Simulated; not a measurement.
## Single-point calculation of Hf7CO16

The run: single-point calculation of Hf7CO16 (defect cell, 24 atoms in the cell). Method and program: DFT, PBE, plane waves, PAW, no spin polarisation.

The structure derives from a Materials Project entry. Figures and captions count atoms from 1; the log counts them from 0 in places.

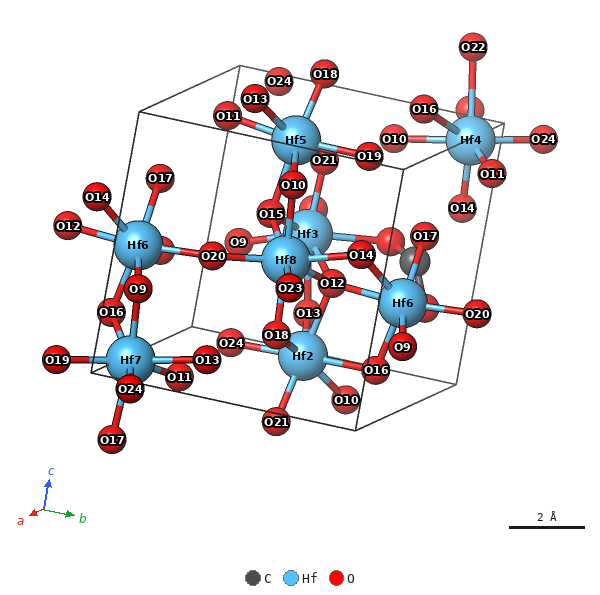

Fig. 1: The input geometry (ball-and-stick view of the cell of the calculation, seen slightly off an axis; bonded neighbours outside the cell are drawn too; atoms are numbered from 1 in the order of the input).

**Input**
```yaml
crystal:
  lattice:
    - [-4.267798545, 0.0, -5.2715316583]
    - [5.1609176765, 5.2121208592, -0.0053572389]
    - [5.1609176765, -5.2121208592, -0.0053572389]
  atoms:
    - { symbol: C, position: [0.3564958763, -0.112586014, 0.5079495064] }
    - { symbol: Hf, position: [0.2894686057, 0.5209295522, 0.0552534742] }
    - { symbol: Hf, position: [0.2174187192, 0.432826683, 0.4898488055] }
    - { symbol: Hf, position: [0.1919451024, 0.9530176691, 0.9582052836] }
    - { symbol: Hf, position: [0.704468474, 0.490881803, 0.946728504] }
    - { symbol: Hf, position: [0.7335110853, 0.9975464742, 0.4408600625] }
    - { symbol: Hf, position: [0.7881265642, 0.064547129, 0.0249437574] }
    - { symbol: Hf, position: [0.7823492117, 0.5602602042, 0.5171374234] }
    - { symbol: O, position: [0.0036102627, 0.1162792096, 0.3488224298] }
    - { symbol: O, position: [0.0264686507, 0.6178922744, 0.8614720376] }
    - { symbol: O, position: [0.5033687521, 0.1571891514, 0.9318818728] }
    - { symbol: O, position: [0.4740889844, 0.6402549154, 0.3911388757] }
    - { symbol: O, position: [0.9885089038, 0.4086855059, 0.1390299681] }
    - { symbol: O, position: [0.9587641704, 0.8900082226, 0.6428047858] }
    - { symbol: O, position: [0.5334939147, 0.390732678, 0.6142555791] }
    - { symbol: O, position: [0.5126204082, 0.8698158938, 0.1165753762] }
    - { symbol: O, position: [0.5894489942, -0.0166973118, 0.6684529232] }
    - { symbol: O, position: [0.6498787747, 0.531049498, 0.2007323634] }
    - { symbol: O, position: [0.8469266329, 0.8144842723, 0.9825604842] }
    - { symbol: O, position: [0.8559989167, 0.3153272446, 0.4925147795] }
    - { symbol: O, position: [0.3474838387, 0.4871926377, 0.8058491868] }
    - { symbol: O, position: [0.3353396455, 0.9477246754, 0.3398551129] }
    - { symbol: O, position: [0.1812221225, 0.7267006195, 0.5182341605] }
    - { symbol: O, position: [0.1289933892, 0.1959370123, 0.0048932474] }
  host:
    lattice:
      - [5.1609176765, 0.0, -0.0053572389]
      - [0.0, 5.2121208592, 0.0]
      - [-0.8931191315, 0.0, 5.2768888972]
    atoms:
      - { symbol: Hf, position: [0.2757348378, 0.4570612758, 0.7083732227] }
      - { symbol: Hf, position: [0.7242651622, 0.9570612758, 0.7916267773] }
      - { symbol: Hf, position: [0.7242651622, 0.5429387242, 0.2916267773] }
      - { symbol: Hf, position: [0.2757348378, 0.0429387242, 0.2083732227] }
      - { symbol: O, position: [0.4491836733, 0.7427864466, 0.9766481178] }
      - { symbol: O, position: [0.5508163267, 0.2427864466, 0.5233518822] }
      - { symbol: O, position: [0.5508163267, 0.2572135534, 0.0233518822] }
      - { symbol: O, position: [0.4491836733, 0.7572135534, 0.4766481178] }
      - { symbol: O, position: [0.0671197744, 0.3286477791, 0.3484185226] }
      - { symbol: O, position: [0.9328802256, 0.8286477791, 0.1515814774] }
      - { symbol: O, position: [0.9328802256, 0.6713522209, 0.6515814774] }
      - { symbol: O, position: [0.0671197744, 0.1713522209, 0.8484185226] }
basis:
  xc_grid: 2
kpoints:
  mp_grid: { grid: [2, 2, 2], shift: [0.5, 0.5, 0.5] }
hamiltonian:
  xc: pbe
scf:
  occupations: { method: gaussian, width: 0.02 }
output:
  forces: true
  eigenvalues: true
accuracy: low
```

Run on 8 threads of Intel Xeon (Granite Rapids), 32 GiB of memory available, shared host.

Launched with:
```bash
dft run input.yaml --threads 8 --pin off --max-ram 16384MiB --backend cpu --events-out ev --progress --plain --runs-dir out
```

**What the program printed**
```
Engine: dft, x86_64-unknown-linux-gnu
Pseudopotentials: kind: paw
Pseudopotential: C, paw, valence charge 4, recommended cutoff 420 eV (normal), C.paw
Pseudopotential: Hf, paw, valence charge 26, recommended cutoff 420 eV (normal), Hf.paw
Pseudopotential: O, paw, valence charge 6, recommended cutoff 420 eV (normal), O.paw
Functional definition: PBE
  parameter kappa = 0.804
  parameter beta = 0.06672455060314922
  exchange = pbe_x(kappa = kappa, mu = beta*pi^2/3)
  correlation = pbe_c(beta = beta)
Crystal: 24 atoms, lattice volume = 283.840 Å³
Basis set: ecut = 420 eV, 5549 PW (Γ), exchange–correlation on 96×100×100 points (8 copies of the dense FFT grid, shifted against one another)
Bands: 170, of which v1, the nominal top of the filled ones, is band 141 counted from 1 (140 counted from 0)
Symmetry: 1 space group operations
Space group: P1 (ITA 1), of the structure as read, at distance tolerance 6.6e-5 Å
k-points: 4 of 8 (time reversal used)
Non-local potential: C, projectors of the file, l = 0: 2, l = 1: 2, l = 2: 1
Non-local potential: Hf, projectors of the file, l = 0: 3, l = 1: 2, l = 2: 2, l = 3: 3
Non-local potential: O, projectors of the file, l = 0: 2, l = 1: 2, l = 2: 1
PAW form: soft (Blöchl's): semilocal exchange-correlation on the pseudo side does not see the compensation charge
PAW one-centre angular grid: C, 110 points (default); XC on 64 Gauss nodes
PAW one-centre angular grid: Hf, 590 points (default); XC on 64 Gauss nodes
PAW one-centre angular grid: O, 110 points (default); XC on 64 Gauss nodes
Initial density: superposition of atomic densities (neutral atoms: chi_scale 0, normalization atom), corrected by the library's trained network
Initial wavefunctions: pseudopotential atomic-orbital guess
Functional: x = pbe(κ = 0.804, μ = 0.2195149727645171), c = pbe(β = 0.06672455060314922)
SCF iter   1: F=—  HF=-119414.942635 eV  |F-HF|=—  |Δ(HF+E_count)|=         —  Δρ=3.78e-3  dr2=3.66e-2  ethr=1.77e-3  ⟨swp⟩=6.0  Hψ=2135  notcnv=0  defer=62
preconditioner: auto → Resta (q_TF=auto, 2.725 Å⁻¹)  ε∞=5.1  [insulator: Δε(μ)=4.254 eV  Ē_g=17.849 eV  σ=0.020 eV  W_gap=1.00  n_scr=100 (ndim 8)  ℏωp=36.1 eV  f_vac=0.106  D(μ)=0.00/eV (n_scr^D=0)  ε∞_Penn≈5.1]
SCF iter   2: F=—  HF=-119414.940230 eV  |F-HF|=—  |Δ(HF+E_count)|=   2.40e-3  Δρ=1.95e-3  dr2=9.60e-3  ethr=1.30e-5  ⟨swp⟩=2.0  Hψ=1257  notcnv=0  defer=95
SCF iter   3: F=—  HF=-119414.940620 eV  |F-HF|=—  |Δ(HF+E_count)|=   3.90e-4  Δρ=8.16e-4  dr2=2.76e-3  ethr=3.41e-6  ⟨swp⟩=2.0  Hψ=1058  notcnv=0  defer=67
automatic band count: iteration 3 solves 163 bands in place of 170: the levels show a gap, and the empty bands left out lie too high to hold charge; the band table lists the bands solved (type scf.n_extra_bands for more)
SCF iter   4: F=—  HF=-119414.940311 eV  |F-HF|=—  |Δ(HF+E_count)|=   3.09e-4  Δρ=2.64e-4  dr2=2.68e-4  ethr=9.78e-7  ⟨swp⟩=2.0  Hψ=997  notcnv=0  defer=67
SCF iter   5: F=—  HF=-119414.940330 eV  |F-HF|=—  |Δ(HF+E_count)|=   1.94e-5  Δρ=1.45e-4  dr2=5.30e-5  ethr=9.51e-8  ⟨swp⟩=2.0  Hψ=1145  notcnv=0  defer=67
SCF iter   6: F=—  HF=-119414.940227 eV  |F-HF|=—  |Δ(HF+E_count)|=   1.03e-4  Δρ=4.77e-5  dr2=5.88e-6  ethr=1.88e-8  ⟨swp⟩=2.0  Hψ=1199  notcnv=0  defer=67
SCF iter   7: F=—  HF=-119414.940231 eV  |F-HF|=—  |Δ(HF+E_count)|=   3.15e-6  Δρ=2.26e-5  dr2=1.42e-6  ethr=2.08e-9  ⟨swp⟩=2.0  Hψ=1137  notcnv=0  defer=67
SCF iter   8: F=—  HF=-119414.940231 eV  |F-HF|=—  |Δ(HF+E_count)|=   6.51e-7  Δρ=1.26e-5  dr2=3.97e-7  ethr=5.05e-10  ⟨swp⟩=2.0  Hψ=1130  notcnv=0  defer=67
SCF iter   9: F=-119414.940231 eV  HF=-119414.940231 eV  |F-HF|=2.34e-8  |Δ(HF+E_count)|=   1.11e-7  Δρ=2.85e-6  dr2=2.43e-8  ethr=3.55e-11  ⟨swp⟩=9.0  Hψ=3296  notcnv=0
SCF 1 converged in 9 iterations: F = -119414.940231 eV  dr2 = 2.43e-8
  greatest PAW one-centre occupation: 0.999 electrons in one spin orbital (limit 2), on the Hf atom at site 1 (counted from 0), in its partial waves of l = 0
SCF converged after 9 iterations
Free energy (F): -119414.940231 eV
Harris-Foulkes:  -119414.940231 eV  (|F-HF|=2.34e-8)
Internal energy: -119414.940231 eV  (E = F + TS)
E sigma→0 (E₀):  -119414.940231 eV
Fermi energy:    14.258293 eV
--- Per-component energies (eV) ---
  E_band       = -476.010195
  E_kinetic    = 5837.018057
  E_local      = -47826.503974  (includes V_loc(G=0)·N_el)
  E_nonlocal   = -7906.134022
  E_hartree    = 21722.664206
  E_xc         = -3324.767664
  E_vxc        = -3424.142827  (∫ρ·V_xc dr)
  E_paw        = -51118.646225  (= ΣΔE_a)
  E_vpaw       = 9398.394918  (= ΣTr[D̂ρ^β])
  E_aug_tail   = 0.039721  (compensation charges beyond the density's cutoff)
  E_ewald      = -36798.610332
  E_smearing   = -0.000000  (= −TS)
  E_closure    = -0.000000  (closes the sum)
  Σ components = -119414.940231   (vs F -119414.940231, Δ=0.00e0)
--- Forces (eV/Å), atoms counted from 1 ---
  atom   1  C      0.00242911     0.00594427    -0.00984674
  atom   2  Hf    -0.00029688    -0.00189681    -0.00142046
  atom   3  Hf     0.00556082    -0.00180322     0.00087227
  atom   4  Hf     0.00784054     0.00317471    -0.00476604
  atom   5  Hf     0.00140584    -0.00201662     0.00515748
  atom   6  Hf     0.01588452    -0.00316475     0.02013905
  atom   7  Hf    -0.00190375     0.00904020    -0.00146071
  atom   8  Hf    -0.00846095     0.00313485     0.00253970
  atom   9  O      0.00221049    -0.00374917    -0.00093707
  atom  10  O     -0.00125036    -0.00048275    -0.00169223
  atom  11  O     -0.00061272     0.00272219     0.00034097
  atom  12  O      0.00268431    -0.00128753    -0.00294498
  atom  13  O     -0.00000069    -0.00197607     0.00049910
  atom  14  O     -0.00145667     0.00103542     0.00161578
  atom  15  O     -0.00226657    -0.00107786     0.00180730
  atom  16  O      0.00021451    -0.00389166    -0.00125180
  atom  17  O     -0.00161074    -0.00488078    -0.01245126
  atom  18  O      0.00335329     0.00003833    -0.00206714
  atom  19  O     -0.00146108    -0.00125989     0.00049151
  atom  20  O     -0.00378025    -0.00280547     0.00238033
  atom  21  O     -0.00537380     0.00654709    -0.00006599
  atom  22  O     -0.00924226     0.00720325     0.00073085
  atom  23  O     -0.00299638    -0.00444788     0.00539542
  atom  24  O     -0.00087294    -0.00413495    -0.00299541
  max |Σ_I F_I| component: 6.99e-5 eV/Å
--- Band table (eV) ---
  k-point 0: bands = ["-48.5735", "-48.4318", "-48.3505", "-48.3362", "-48.2784", "-48.1534", "-48.0510", "-17.5426", "-17.4281", "-17.4078", "-17.3318", "-17.2577", "-17.2449", "-17.2215", "-17.1644", "-17.1433", "-17.1206", "-17.0905", "-17.0683", "-17.0250", "-16.9721", "-16.9544", "-16.9459", "-16.9076", "-16.8773", "-16.7809", "-16.7325", "-16.7188", "-10.3023", "-7.4416", "-7.0134", "-4.9628", "-4.8423", "-4.7894", "-4.5111", "-4.3412", "-4.2890", "-4.1739", "-4.0544", "-3.9880", "-3.8793", "-3.7516", "-3.6301", "-3.4543", "1.5390", "1.5416", "1.5531", "1.5646", "1.5717", "1.5756", "1.5771", "1.6513", "1.6565", "1.6781", "1.6933", "1.7036", "1.7362", "1.7447", "1.7525", "1.7563", "1.7574", "1.7652", "1.7765", "1.7796", "1.7806", "1.7943", "1.8019", "1.8061", "1.8076", "1.8122", "1.8289", "1.8326", "1.8420", "1.8503", "1.8526", "1.8601", "1.8776", "1.8902", "1.8953", "1.9748", "1.9787", "1.9852", "1.9890", "1.9949", "2.0096", "2.0139", "2.0646", "2.0678", "2.0836", "2.0930", "2.0939", "2.1041", "2.1080", "3.3650", "4.8383", "5.1541", "5.5311", "7.4004", "7.5446", "7.6360", "7.8530", "8.0866", "8.1345", "8.1915", "8.2505", "8.3196", "8.4847", "8.5150", "8.5880", "8.7179", "8.8291", "8.9871", "9.1160", "9.1652", "9.3266", "9.4579", "9.5503", "9.6737", "9.7189", "9.8776", "9.9951", "10.0783", "10.2197", "10.3190", "10.3965", "10.5050", "10.5823", "10.6477", "10.8310", "10.9380", "11.0217", "11.1315", "11.1994", "11.2501", "11.3498", "11.4145", "11.5118", "11.6503", "11.7164", "11.8216", "11.9816", "16.5349", "16.5607", "16.7947", "17.0981", "17.3317", "17.5017", "17.6130", "17.7088", "17.8623", "17.9883", "18.0898", "18.2416", "18.3461", "18.5313", "18.6025", "18.7072", "18.8060", "18.9019", "19.1017", "19.3299", "19.4628", "19.6796"]
  k-point 1: bands = ["-48.5735", "-48.4318", "-48.3505", "-48.3362", "-48.2784", "-48.1534", "-48.0510", "-17.5437", "-17.4743", "-17.4072", "-17.3177", "-17.2652", "-17.2446", "-17.2088", "-17.1795", "-17.1587", "-17.1218", "-17.0799", "-17.0446", "-17.0301", "-16.9673", "-16.9543", "-16.9349", "-16.9081", "-16.8583", "-16.7725", "-16.7363", "-16.7201", "-10.3043", "-7.4447", "-7.0081", "-5.2153", "-4.9125", "-4.5162", "-4.4700", "-4.3836", "-4.3319", "-4.2382", "-4.0642", "-3.9268", "-3.8140", "-3.7183", "-3.6229", "-3.4460", "1.5389", "1.5414", "1.5526", "1.5640", "1.5718", "1.5743", "1.5768", "1.6523", "1.6538", "1.6785", "1.6927", "1.7035", "1.7361", "1.7447", "1.7526", "1.7565", "1.7575", "1.7649", "1.7760", "1.7800", "1.7815", "1.7942", "1.8015", "1.8055", "1.8083", "1.8116", "1.8290", "1.8327", "1.8417", "1.8497", "1.8524", "1.8599", "1.8758", "1.8907", "1.8949", "1.9754", "1.9803", "1.9853", "1.9889", "1.9937", "2.0080", "2.0152", "2.0651", "2.0682", "2.0836", "2.0921", "2.0958", "2.1052", "2.1101", "3.3923", "4.8555", "5.1757", "5.5107", "7.3993", "7.4986", "7.6467", "7.7958", "7.9214", "8.0458", "8.1904", "8.2090", "8.3510", "8.4322", "8.5835", "8.6585", "8.8008", "8.9069", "8.9533", "9.0955", "9.1699", "9.3329", "9.5067", "9.5656", "9.6882", "9.7607", "9.8901", "9.9958", "10.1508", "10.3022", "10.3635", "10.4264", "10.5179", "10.6003", "10.7010", "10.8018", "10.8753", "10.9521", "11.0105", "11.0516", "11.2043", "11.3664", "11.4049", "11.5849", "11.6564", "11.8007", "11.8811", "12.0121", "16.3626", "16.5834", "16.9679", "17.0173", "17.3089", "17.3477", "17.4572", "17.6942", "17.8408", "17.9418", "18.0112", "18.1647", "18.2531", "18.3601", "18.6444", "18.7069", "18.8252", "18.9569", "19.1418", "19.1893", "19.4074", "19.5900"]
  k-point 2: bands = ["-48.5735", "-48.4318", "-48.3505", "-48.3363", "-48.2784", "-48.1534", "-48.0510", "-17.5576", "-17.4513", "-17.4088", "-17.3394", "-17.2620", "-17.2381", "-17.2200", "-17.1687", "-17.1359", "-17.1173", "-17.0979", "-17.0532", "-17.0183", "-16.9733", "-16.9666", "-16.9201", "-16.9008", "-16.8760", "-16.7802", "-16.7311", "-16.7110", "-10.3091", "-7.4278", "-7.0133", "-5.2307", "-4.9136", "-4.5748", "-4.4292", "-4.3642", "-4.3230", "-4.1663", "-4.0490", "-3.9493", "-3.8538", "-3.7973", "-3.7475", "-3.2600", "1.5389", "1.5415", "1.5521", "1.5642", "1.5716", "1.5755", "1.5774", "1.6512", "1.6564", "1.6784", "1.6936", "1.7036", "1.7355", "1.7448", "1.7526", "1.7557", "1.7582", "1.7652", "1.7765", "1.7794", "1.7814", "1.7950", "1.8014", "1.8049", "1.8078", "1.8123", "1.8277", "1.8324", "1.8424", "1.8497", "1.8522", "1.8598", "1.8766", "1.8903", "1.8959", "1.9745", "1.9797", "1.9852", "1.9902", "1.9969", "2.0103", "2.0142", "2.0648", "2.0679", "2.0834", "2.0926", "2.0940", "2.1041", "2.1134", "3.3887", "4.8518", "5.1512", "5.5412", "7.3797", "7.4777", "7.6539", "7.7380", "7.9512", "7.9981", "8.1147", "8.2897", "8.3404", "8.4534", "8.5359", "8.6522", "8.7678", "8.8743", "8.9578", "9.0691", "9.1880", "9.2868", "9.4018", "9.6258", "9.8037", "9.8435", "9.9509", "10.0747", "10.1879", "10.2492", "10.2946", "10.4207", "10.5209", "10.6427", "10.7324", "10.7939", "10.8527", "10.9365", "11.0198", "11.1216", "11.1920", "11.3000", "11.4883", "11.5583", "11.6495", "11.7524", "11.9348", "12.0548", "16.5074", "16.6074", "16.7604", "17.0208", "17.2637", "17.3859", "17.4621", "17.6465", "17.8388", "17.9476", "18.1151", "18.2042", "18.3505", "18.4287", "18.5693", "18.6844", "18.8783", "18.9391", "19.0801", "19.3149", "19.4065", "19.5851"]
  k-point 3: bands = ["-48.5736", "-48.4318", "-48.3505", "-48.3362", "-48.2784", "-48.1534", "-48.0510", "-17.5584", "-17.4830", "-17.4252", "-17.3227", "-17.2655", "-17.2429", "-17.2110", "-17.1800", "-17.1458", "-17.1182", "-17.0798", "-17.0531", "-17.0160", "-16.9745", "-16.9504", "-16.9223", "-16.8944", "-16.8582", "-16.7711", "-16.7347", "-16.7126", "-10.3111", "-7.4304", "-7.0076", "-5.3989", "-4.7842", "-4.6490", "-4.5257", "-4.3438", "-4.2999", "-4.1401", "-4.0408", "-3.8961", "-3.8640", "-3.7837", "-3.6674", "-3.2579", "1.5387", "1.5413", "1.5516", "1.5634", "1.5722", "1.5746", "1.5765", "1.6522", "1.6538", "1.6787", "1.6929", "1.7036", "1.7359", "1.7446", "1.7523", "1.7555", "1.7581", "1.7653", "1.7760", "1.7799", "1.7818", "1.7946", "1.8015", "1.8057", "1.8067", "1.8112", "1.8280", "1.8332", "1.8415", "1.8497", "1.8521", "1.8596", "1.8755", "1.8905", "1.8954", "1.9752", "1.9812", "1.9856", "1.9895", "1.9962", "2.0085", "2.0156", "2.0654", "2.0684", "2.0836", "2.0919", "2.0960", "2.1050", "2.1150", "3.4100", "4.8771", "5.1727", "5.5329", "7.1453", "7.3589", "7.6940", "7.7794", "7.8435", "8.0684", "8.2159", "8.3099", "8.3449", "8.4742", "8.5903", "8.6891", "8.8321", "8.9521", "9.0401", "9.1378", "9.2203", "9.3311", "9.4555", "9.5615", "9.6627", "9.7855", "9.8920", "9.9515", "10.0736", "10.1751", "10.3296", "10.4553", "10.4906", "10.5918", "10.6852", "10.7701", "10.8356", "10.9549", "11.0755", "11.1733", "11.2888", "11.3441", "11.4455", "11.5639", "11.6725", "11.8047", "12.0151", "12.1540", "16.3694", "16.6518", "16.8891", "16.9776", "17.0647", "17.2925", "17.4482", "17.5959", "17.6877", "17.9310", "18.0271", "18.1484", "18.2347", "18.3203", "18.5362", "18.7089", "18.8289", "18.8762", "19.0983", "19.2804", "19.3779", "19.5025"]
```

**Results in brief**

```json
{"quantity": "outcome", "value": "converged"}
{"quantity": "electrons treated", "value": "282"}
{"quantity": "free energy", "value": "−119414.9402 eV"}
{"quantity": "Fermi energy", "value": "14.258 eV"}
{"quantity": "gap on the k-point mesh", "value": "4.21 eV"}
{"quantity": "largest force (length of the vector)", "value": "0.026 eV/Å"}
{"quantity": "wall time", "value": "2.1 s (CPU time 15 s)"}
{"quantity": "peak memory", "value": "1.2 GiB"}
```

Settings chosen away from the usual ones: accuracy set to low; basis.ecutwfc removed. These settings are looser than, or depart from, a standard set-up, so the numbers are not reference values for this system. The input asks for low accuracy. Spin–orbit coupling is left out, which matters for Hf.
